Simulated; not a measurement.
## MgO (Fm-3m): V_O, q = 0

One charge state (0) of a vacancy in MgO (Fm-3m), run in a cell of 216 host atoms with 1 O taken out.

Method: plane-wave PAW DFT, PBEsol and PBE0; relaxation and single points of a defect supercell.

## 1. Starting point

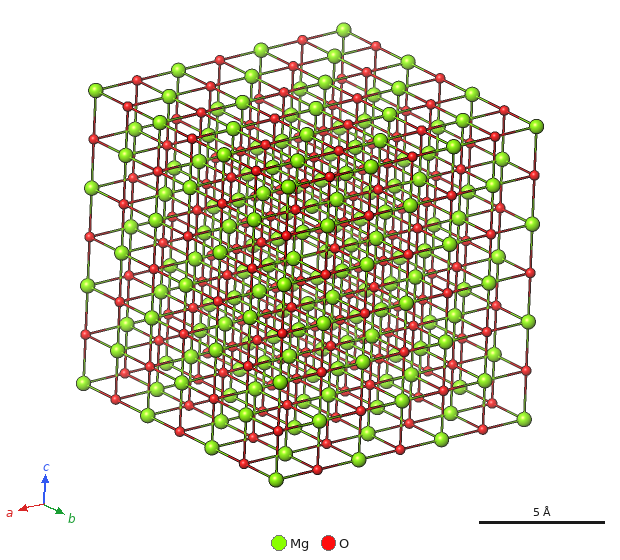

Start, viewed from a free direction; magnesium green, oxygen red. Some periodic images of atoms are drawn too.

The cell holds 215 atoms: 108 Mg and 107 O. Cell: a = 12.606 Å, b = 12.606 Å, c = 12.606 Å, α = 90.0°, β = 90.0°, γ = 90.0°. It derives from MgO (space group Fm-3m). Nearest the centre at fractional (0.500, 0.500, 0.500): Mg107 at 2.10 Å, Mg108 at 2.10 Å, Mg106 at 2.10 Å, Mg115 at 2.10 Å, Mg177 at 2.10 Å, Mg130 at 2.10 Å, O110 at 2.97 Å, O111 at 2.97 Å.

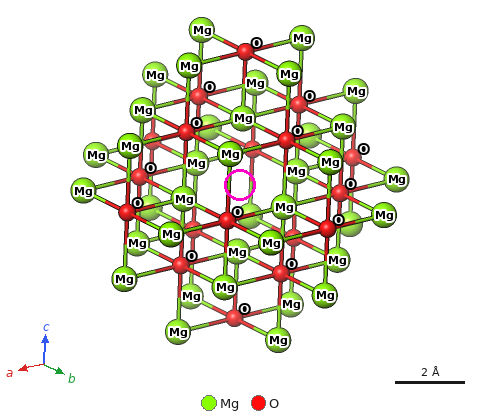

The atoms within 5 Å of the centre. A ring marks the centre wherever it is empty.

Screening for the image-charge correction: ε∞ = 3.23, ε0 = 10.09, computed on the host (DFPT, PBEsol).

The cell's shortest repeat is 12.6 Å.

## 2. Relaxation, PBEsol

Each atom starts 0.05 Å or so off its site in a random direction: a symmetric start keeps its symmetry, and would miss off-centre moves and Jahn–Teller distortions. Forces are taken at one point at (¼, ¼, ¼).

q0.relax/input.yaml reads:

```yaml
crystal:
  lattice:
    - [4.20184348, 0.0, 0.0]
    - [0.0, 4.20184348, 0.0]
    - [0.0, 0.0, 4.20184348]
  atoms:
    - { symbol: Mg, position: [0.0, 0.0, 0.0] }
    - { symbol: Mg, position: [0.0, 0.5, 0.5] }
    - { symbol: Mg, position: [0.5, 0.0, 0.5] }
    - { symbol: Mg, position: [0.5, 0.5, 0.0] }
    - { symbol: O, position: [0.0, 0.0, 0.5] }
    - { symbol: O, position: [0.0, 0.5, 0.0] }
    - { symbol: O, position: [0.5, 0.0, 0.0] }
    - { symbol: O, position: [0.5, 0.5, 0.5] }
  supercell: [3, 3, 3]
  defects: [{ vacancy: 111 }]
basis:
  ecutwfc: 420
  xc_grid: 2
hamiltonian:
  xc: pbesol
kpoints:
  mp_grid: { grid: [1, 1, 1], shift: [0.25, 0.25, 0.25] }
scf:
  occupations: { method: fixed }
  max_iter: 100
output:
  forces: true
  charged_corrections:
    epsilon: 3.23
    static_epsilon: 10.09
    defect_position: [0.5, 0.5, 0.5]
relax:
  f_tol: 0.02
  max_steps: 60
  random_displacement: { amplitude: 0.05, seed: 11 }
checkpoint:
  write: "../q0.relax.run"
  compress: false
  write_wavefunctions: true
  write_every: 100000
```

Run with:

```bash
$ dft run input.yaml --threads 10 --pin off --max-ram 65945MiB --backend cuda --events-out ev --progress --plain --runs-dir out
```

Numbers of over 12 decimals in the logs are rounded to 6 here.

The log of the run:

```text
[... repeated set-up lines and file paths are left out, and long positions are rounded to six places ...]
Engine: dft, x86_64-unknown-linux-gnu
Pseudopotentials: kind: paw
Pseudopotential: Mg, paw, valence charge 10, recommended cutoff 420 eV (normal), Mg.paw
Pseudopotential: O, paw, valence charge 6, recommended cutoff 420 eV (normal), O.paw
Functional definition: PBEsol
  exchange = pbesol_x
  correlation = pbesol_c
device memory: the entry about to start is reckoned to put 10.4 GiB on a device that reports 78.6 GiB free
GPU FFT provider: cuFFT
GPU libraries: cuBLAS 13.8.2, cuFFT 12.4.0, cuSOLVER 12.3.4
Crystal: 215 atoms, lattice volume = 2003.011 Å³
Basis set: ecut = 420 eV, 39127 PW (Γ), exchange–correlation on 180×180×180 points (8 copies of the dense FFT grid, shifted against one another)
Bands: 1076, of which v1, the nominal top of the filled ones, is band 861 counted from 1 (860 counted from 0)
Symmetry: 1 space group operations
k-points: 1
Non-local potential: Mg, projectors of the file, l = 0: 3, l = 1: 2, l = 2: 1
Non-local potential: O, projectors of the file, l = 0: 2, l = 1: 2, l = 2: 1
PAW form: soft (Blöchl's): semilocal exchange-correlation on the pseudo side does not see the compensation charge
PAW frozen core: Mg, regenerated for the run's functional, and the local potential with it (the file was generated under x = pbe(κ = 0.804, μ = 0.219515), c = pbe(β = 0.066725))
PAW frozen core: O, regenerated for the run's functional, and the local potential with it (the file was generated under x = pbe(κ = 0.804, μ = 0.219515), c = pbe(β = 0.066725))
PAW one-centre angular grid: Mg, 110 points (default); XC on 64 Gauss nodes
PAW one-centre angular grid: O, 110 points (default); XC on 64 Gauss nodes
Initial density: superposition of atomic densities (neutral atoms: chi_scale 0, normalization atom), corrected by the library's trained network
Initial wavefunctions: pseudopotential atomic-orbital guess
GPU buffer pool allocated for 729000 grid points (all kernels)
GPU transforms: local potential and band sums: pruned to the plane-wave sphere, on 90×90×90
Functional: x = pbesol(κ = 0.804, μ = 0.123457), c = pbesol(β = 0.046)
SCF iter   1: F=—  HF=-266826.979029 eV  |F-HF|=—  |Δ(HF+E_count)|=         —  Δρ=1.50e-2  dr2=3.65e0  ethr=1.77e-3  ⟨swp⟩=5.0  Hψ=3158  notcnv=0  defer=212
preconditioner: auto → Resta (q_TF=auto, 2.660 Å⁻¹)  ε∞=3.4  [insulator: Δε(μ)=2.889 eV  Ē_g=15.798 eV  n_scr=618 (ndim 8)  ℏωp=24.3 eV  f_vac=0.000  ε∞_Penn≈3.4]
SCF iter   2: F=—  HF=-266825.896422 eV  |F-HF|=—  |Δ(HF+E_count)|=    1.08e0  Δρ=2.45e-3  dr2=6.36e-2  ethr=2.12e-4  ⟨swp⟩=2.0  Hψ=1576  notcnv=0  defer=212
SCF iter   3: F=—  HF=-266825.886637 eV  |F-HF|=—  |Δ(HF+E_count)|=   9.79e-3  Δρ=1.18e-3  dr2=2.20e-2  ethr=3.70e-6  ⟨swp⟩=2.0  Hψ=1299  notcnv=0  defer=213
SCF iter   4: F=—  HF=-266825.877797 eV  |F-HF|=—  |Δ(HF+E_count)|=   8.84e-3  Δρ=2.11e-4  dr2=6.77e-4  ethr=1.27e-6  ⟨swp⟩=3.0  Hψ=1470  notcnv=0  defer=213
SCF iter   5: F=—  HF=-266825.868528 eV  |F-HF|=—  |Δ(HF+E_count)|=   9.27e-3  Δρ=1.11e-4  dr2=1.76e-4  ethr=3.93e-8  ⟨swp⟩=2.0  Hψ=1901  notcnv=0  defer=212
SCF iter   6: F=-266825.868494 eV  HF=-266825.868493 eV  |F-HF|=9.55e-7  |Δ(HF+E_count)|=   3.53e-5  Δρ=2.74e-5  dr2=9.08e-6  ethr=5.81e-10  ⟨swp⟩=3.0  Hψ=3663  notcnv=0
SCF 1 converged in 6 iterations: F = -266825.868494 eV  dr2 = 9.08e-6
  greatest PAW one-centre occupation: 1.000 electrons in one spin orbital (limit 2), on the Mg atom at site 169 (counted from 0), in its partial waves of l = 0
relax step   1: F+E_penalty+E_count = -266825.86849381 eV  Δ(F+E_penalty+E_count) = +0.000e0 eV  max|allowed force component| = 1.082e0 eV/Å  Δτ_max = 0.0000 Å  (6 SCF iters, dr2 threshold 1.00e-5 eV, accepted)
[... the SCF cycles and remarks between the steps are left out from here to the last step ...]
relax step   2: F+E_penalty+E_count = -266827.86339557 eV  Δ(F+E_penalty+E_count) = -1.995e0 eV  max|allowed force component| = 5.794e-1 eV/Å  Δτ_max = 0.0506 Å  (5 SCF iters, dr2 threshold 7.32e-5 eV, accepted)
relax step   3: F+E_penalty+E_count = -266828.96571870 eV  Δ(F+E_penalty+E_count) = -1.102e0 eV  max|allowed force component| = 1.387e-2 eV/Å  Δτ_max = 0.0533 Å  (6 SCF iters, dr2 threshold 2.10e-5 eV, accepted)
iter 1 solved again at ethr=3.72e-10 eV; its pass at ethr=3.10e-3 eV (dr2=6.40e-6 eV) is discarded
SCF iter   1: F=—  HF=-266828.996610 eV  |F-HF|=—  |Δ(HF+E_count)|=         —  Δρ=2.62e-5  dr2=6.64e-6  ethr=3.72e-10  ⟨swp⟩=3.0  Hψ=3758  notcnv=0  defer=208
SCF iter   2: F=—  HF=-266828.965721 eV  |F-HF|=—  |Δ(HF+E_count)|=   3.09e-2  Δρ=9.39e-6  dr2=8.96e-7  ethr=3.72e-10  ⟨swp⟩=3.0  Hψ=2022  notcnv=0  defer=208
SCF iter   3: F=—  HF=-266828.965721 eV  |F-HF|=—  |Δ(HF+E_count)|=   2.90e-7  Δρ=5.45e-6  dr2=3.50e-7  ethr=5.20e-11  ⟨swp⟩=2.0  Hψ=1292  notcnv=0  defer=208
SCF iter   4: F=-266828.965721 eV  HF=-266828.965721 eV  |F-HF|=1.07e-8  |Δ(HF+E_count)|=   1.94e-7  Δρ=1.57e-6  dr2=2.15e-8  ethr=5.81e-12  ⟨swp⟩=2.0  Hψ=2916  notcnv=0
SCF 4 converged in 4 iterations: F = -266828.965721 eV  dr2 = 2.15e-8
relax step   4: F+E_penalty+E_count = -266828.96572148 eV  Δ(F+E_penalty+E_count) = -2.782e-6 eV  max|allowed force component| = 1.378e-2 eV/Å  Δτ_max = 0.0000 Å  (4 SCF iters, accepted)
NSCF: frozen V_eff on 1 k-points
the band table was solved once a step of the walk had ended and its energy, with any forces and stress, was formed, with the checks that follow a solve (4465 applications of the Hamiltonian). They found nothing against the state; [...]
SCF converged after 4 iterations
Free energy (F): -266828.965721 eV
Harris-Foulkes:  -266828.965721 eV  (|F-HF|=1.07e-8)
Internal energy: -266828.965721 eV  (E = F + TS)
E sigma→0 (E₀):  -266828.965721 eV
Fermi energy:    10.626299 eV
--- Per-component energies (eV) ---
  E_band       = -31455.680143
  E_kinetic    = 27383.508083
  E_local      = -172823.886723  (includes V_loc(G=0)·N_el)
  E_nonlocal   = 15479.211891
  E_hartree    = 59727.815701
  E_xc         = -11155.840905
  E_vxc        = -14375.212571  (∫ρ·V_xc dr)
  E_paw        = -46619.429642  (= ΣΔE_a)
  E_vpaw       = -6575.173564  (= ΣTr[D̂ρ^β])
  E_aug_tail   = 0.268945  (compensation charges beyond the density's cutoff)
  E_ewald      = -138830.746003
  E_core_change = 10.132931  (= ΣΔE_core)
  E_smearing   = -0.000000  (= −TS)
  E_closure    = 0.000000  (closes the sum)
  Σ components = -266828.965721   (vs F -266828.965721, Δ=0.00e0)
--- Forces (eV/Å), atoms counted from 1 ---
  atom   1  Mg     0.00099799     0.00291570    -0.00152372
  atom   2  Mg     0.00430210    -0.00322051    -0.00306695
  [... 103 atoms left out ...]
  atom 106  Mg     0.01097441    -0.00210986     0.00056432
  atom 107  Mg     0.00263537     0.01377966     0.00689579
  atom 108  Mg     0.00192865    -0.00273416     0.00519219
  atom 109  O     -0.00764088    -0.00724176    -0.00872028
  atom 110  O     -0.00596338    -0.00167614    -0.00716801
  atom 111  O     -0.00111865    -0.00035515    -0.00728037
  [... 3 atoms left out ...]
  atom 115  Mg     0.00472005    -0.00027040    -0.01235712
  [... 14 atoms left out ...]
  atom 130  Mg     0.00323010    -0.01023520    -0.00220905
  [... 3 atoms left out ...]
  atom 134  O     -0.00285106    -0.00019652    -0.00760722
  [... 42 atoms left out ...]
  atom 177  Mg    -0.00940817    -0.00181757     0.00201765
  [... 38 atoms left out ...]
  max |Σ_I F_I| component: 9.40e-5 eV/Å
--- Band table (eV) ---
  k-point 0: bands = ["-63.7920", "-63.7894", "-63.7884", "-63.7880", [... 1068 left out ...] "20.4922", "20.5362", "20.5512", "20.5887"]
--- Relaxed structure (4 steps of the walk, 4 accepted, 0 SCFs on fresh bases) ---
  F+E_penalty+E_count = -266828.96572148 eV   max|allowed force component| = 1.378e-2 eV/Å
  atoms:
    - { symbol: Mg, position: [-0.000279, -0.000295, 4.902705371645073e-5] }
    - { symbol: Mg, position: [-0.000320, 0.166381, 0.166679] }
    [... 103 atoms left out ...]
    - { symbol: Mg, position: [0.331968, 0.499745, 0.500027] }
    - { symbol: Mg, position: [0.499693, 0.331930, 0.499941] }
    - { symbol: Mg, position: [0.499721, 0.499744, 0.332329] }
    - { symbol: O, position: [0.332560, 0.332558, 0.500045] }
    - { symbol: O, position: [0.332556, 0.499733, 0.332860] }
    - { symbol: O, position: [0.499737, 0.332502, 0.332820] }
    [... 3 atoms left out ...]
    - { symbol: Mg, position: [0.499698, 0.499706, 0.667797] }
    [... 14 atoms left out ...]
    - { symbol: Mg, position: [0.499717, 0.667521, 0.500055] }
    [... 3 atoms left out ...]
    - { symbol: O, position: [0.499741, 0.666957, 0.332863] }
    [... 42 atoms left out ...]
    - { symbol: Mg, position: [0.667492, 0.499758, 0.500018] }
    [... 38 atoms left out ...]
```

The job ended after 12 s (1 × NVIDIA H100 80GB HBM3 with 10 threads of AMD EPYC 7R13 (Zen 3), shared host; peak memory 3.5 GiB).

Relaxation path:

| step | energy less that of the first step (eV) | largest force component (eV/Å) |
| --- | --- | --- |
| 1 | 0.0000 | 1.0823 |
| 2 | -1.9949 | 0.5794 |
| 3 | -3.0972 | 0.0139 |
| 4 | -3.0972 | 0.0138 |

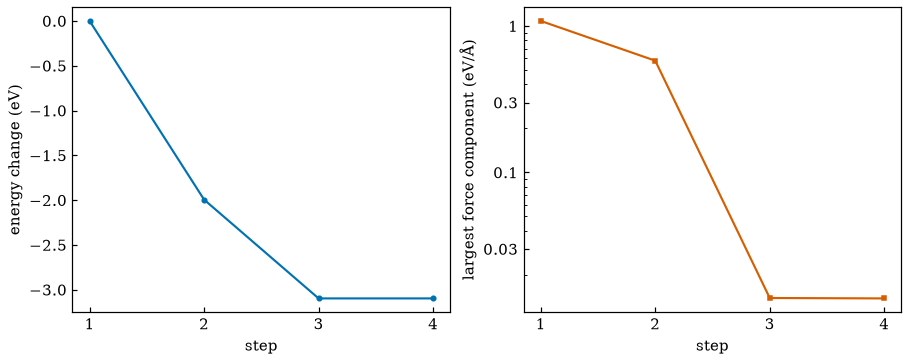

Energy and largest force along the relaxation.

The atoms that moved most (Å, from the sites as typed, ahead of the random displacement, the mean shift of all atoms taken out):

| atom | dx | dy | dz | length |
| --- | --- | --- | --- | --- |
| Mg107 | -0.001 | -0.014 | -0.001 | 0.014 |
| Mg130 | 0.000 | 0.014 | 0.001 | 0.014 |
| Mg115 | -0.001 | 0.000 | 0.014 | 0.014 |
| Mg106 | -0.014 | 0.000 | 0.000 | 0.014 |
| Mg177 | 0.014 | 0.000 | 0.000 | 0.014 |
| Mg108 | 0.000 | 0.000 | -0.013 | 0.013 |
| O132 | -0.007 | 0.007 | 0.000 | 0.010 |
| O111 | 0.000 | -0.007 | -0.007 | 0.010 |

The largest force component ends at 0.0138 eV/Å, within the tolerance of 0.02 eV/Å. The energy fell by 3.10 eV, counted from the randomly displaced start.

The atoms nearest to the centre after the run:

| atom | distance (Å) |
| --- | --- |
| Mg177 | 2.111 |
| Mg130 | 2.112 |
| Mg108 | 2.114 |
| Mg115 | 2.115 |
| Mg106 | 2.118 |
| Mg107 | 2.119 |
| O204 | 2.975 |
| O142 | 2.977 |
| O181 | 2.977 |
| O189 | 2.978 |
| O134 | 2.978 |
| O180 | 2.980 |
| O132 | 2.981 |
| O118 | 2.982 |
| O117 | 2.982 |
| O110 | 2.982 |

## 3. Single point

The relaxed structure is kept and the sampling changed to a 2×2×2 shifted mesh. This run also reports how far each state near the gap is spread.

The sampling is now a 2×2×2 shifted mesh.

q0.semi/input.yaml reads:

```yaml
crystal:
  checkpoint: "../q0.relax.run"
  host: checkpoint
basis:
  ecutwfc: 420
  xc_grid: 2
hamiltonian:
  xc: pbesol
kpoints:
  mp_grid: { grid: [2, 2, 2], shift: [0.5, 0.5, 0.5] }
scf:
  occupations: { method: fixed }
  max_iter: 100
output:
  forces: true
  charged_corrections:
    epsilon: 3.23
    static_epsilon: 10.09
    defect_position: [0.5, 0.5, 0.5]
  eigenvalues: true
  eigenstates: { localisation: true }
  populations: true
checkpoint:
  read: "../q0.relax.run"
  write: "../q0.semi.run"
  compress: false
  write_wavefunctions: false
  write_every: 100000
```

The log of the run:

```text
[...]
crystal.checkpoint: the structure is that of <dir>, a `relax` run, at its step 4: its result, under pbesol at a charge of 0 e; 215 atoms read, 0 with a starting moment; crystal.structure_sha256 for this input is
[...]
GPU FFT provider: cuFFT
GPU libraries: cuBLAS 13.8.2, cuFFT 12.4.0, cuSOLVER 12.3.4
Crystal: 215 atoms, lattice volume = 2003.011 Å³
Basis set: ecut = 420 eV, 39127 PW (Γ), exchange–correlation on 180×180×180 points (8 copies of the dense FFT grid, shifted against one another)
Bands: 1076, of which v1, the nominal top of the filled ones, is band 861 counted from 1 (860 counted from 0)
Symmetry: 1 space group operations
[...]
k-points: 4 of 8 (time reversal used)
[...]
GPU buffer pool allocated for 729000 grid points (all kernels)
[...]
SCF iter   4: F=-266828.965722 eV  HF=-266828.965722 eV  |F-HF|=1.53e-8  |Δ(HF+E_count)|=   8.89e-8  Δρ=1.60e-6  dr2=2.85e-8  ethr=5.81e-12  ⟨swp⟩=12.5  Hψ=26603  notcnv=0
SCF 1 converged in 4 iterations: F = -266828.965722 eV  dr2 = 2.85e-8
[...]
SCF converged after 4 iterations
Free energy (F): -266828.965722 eV
[...]
Internal energy: -266828.965722 eV  (E = F + TS)
E sigma→0 (E₀):  -266828.965722 eV
Fermi energy:    10.626305 eV
[...]
--- Forces (eV/Å), atoms counted from 1 ---
  atom   1  Mg     0.00099645     0.00291979    -0.00152424
  atom   2  Mg     0.00426580    -0.00322417    -0.00307043
  [... 103 atoms left out ...]
  atom 106  Mg     0.01097578    -0.00177413     0.00088930
  atom 107  Mg     0.00296143     0.01377567     0.00722659
  atom 108  Mg     0.00225912    -0.00239977     0.00519261
  [... 6 atoms left out ...]
  atom 115  Mg     0.00438850    -0.00060993    -0.01235020
  [... 14 atoms left out ...]
  atom 130  Mg     0.00289291    -0.01023141    -0.00254126
  [... 11 atoms left out ...]
  atom 142  O     -0.00821392     0.01231932     0.00790664
  [... 34 atoms left out ...]
  atom 177  Mg    -0.00940658    -0.00214711     0.00168346
  [... 3 atoms left out ...]
  atom 181  O      0.00727157     0.00577948    -0.01056420
  [... 7 atoms left out ...]
  atom 189  O      0.00898338    -0.00115884     0.00779329
  [... 14 atoms left out ...]
  atom 204  O      0.00573061     0.01065268     0.00388746
  [... 11 atoms left out ...]
  max |Σ_I F_I| component: 8.41e-5 eV/Å
--- Band table (eV) ---
[...]
[... further k-points left out ...]
--- Löwdin populations: 215 sites ---
  site symbol       q [e]
     0     Mg      8.4721
     1     Mg      8.4721
  [... 103 atoms left out ...]
   105     Mg      8.6176
   106     Mg      8.6172
   107     Mg      8.6181
  [... 6 atoms left out ...]
   114     Mg      8.6171
  [... 14 atoms left out ...]
   129     Mg      8.6175
  [... 11 atoms left out ...]
   141      O      7.3833
  [... 34 atoms left out ...]
   176     Mg      8.6173
  [... 3 atoms left out ...]
   180      O      7.3833
  [... 7 atoms left out ...]
   188      O      7.3832
  [... 14 atoms left out ...]
   203      O      7.3833
  [... 11 atoms left out ...]
  spilling = 0.009685 (of n_electrons = 1722.000000)
```

The job ended after 23 s (1 × NVIDIA H100 80GB HBM3 with 10 threads; peak memory 6.3 GiB).

Under PBEsol at a 2×2×2 shifted mesh the largest force component on this structure is 0.01 eV/Å.

States next to the filling edge at the first k-point, on the run's own zero (eigenstates.tsv). The participation number counts the atoms that a state is spread over, of 215; bands count from 0.

| spin | band | energy (eV) | occupation | participation | largest share on | share |
| --- | --- | --- | --- | --- | --- | --- |
| both | 855 | 7.847 | 2.00 | 95.7 | O150 | 0.02 |
| both | 856 | 7.847 | 2.00 | 96.1 | O54 | 0.02 |
| both | 857 | 7.857 | 2.00 | 104.2 | O96 | 0.01 |
| both | 858 | 8.004 | 2.00 | 117.1 | O166 | 0.01 |
| both | 859 | 8.004 | 2.00 | 117.0 | O30 | 0.01 |
| both | 860 | 10.626 | 2.00 | 13.0 | Mg108 | 0.11 |
| both | 861 | 13.298 | 0.00 | 211.6 | O7 | 0.01 |
| both | 862 | 14.049 | 0.00 | 136.9 | Mg106 | 0.02 |
| both | 863 | 14.050 | 0.00 | 137.2 | Mg108 | 0.03 |
| both | 864 | 14.318 | 0.00 | 159.3 | O8 | 0.01 |
| both | 865 | 14.538 | 0.00 | 38.1 | Mg107 | 0.05 |

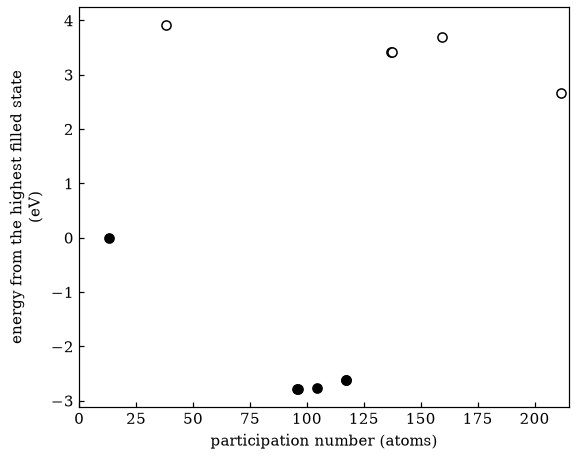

States next to the filling edge at the first k-point: energy against spread. Filled marks are occupied, open marks empty.

Under PBEsol at the first k-point of a 2×2×2 shifted mesh, the highest filled state is spread over 13 of 215 atoms, and the lowest empty one, 2.67 eV above it, is spread over 212 of 215 atoms.

Löwdin populations of the atoms near the centre, and their excess over far atoms of the same element, which can also hold differences between inequivalent host sites (the log counts sites from 0):

| atom | distance from the centre (Å) | electrons | excess |
| --- | --- | --- | --- |
| Mg177 | 2.11 | 8.617 | 0.145 |
| Mg130 | 2.11 | 8.618 | 0.145 |
| Mg108 | 2.11 | 8.618 | 0.146 |
| Mg115 | 2.12 | 8.617 | 0.145 |
| Mg106 | 2.12 | 8.618 | 0.145 |
| Mg107 | 2.12 | 8.617 | 0.145 |
| O204 | 2.98 | 7.383 | 0.006 |
| O142 | 2.98 | 7.383 | 0.006 |

[end of part 1 of 2]

[Logs are printed without paths, hosts, clocks, repeated set-up lines and the standing remarks that a program may print on its own settings, such as how far it seeks lower states.]

[Hosts, paths, dates, database ids (printed as entryN), source tags and the programs' standing remarks are cut or masked in the printed files.]

[A defect's name tells the site on which it was built; relaxed atoms can leave that site.]

[For some hosts the program warned that the k-mesh of the response run may be too coarse for force constants and the static dielectric constant; such warnings are not shown here.]
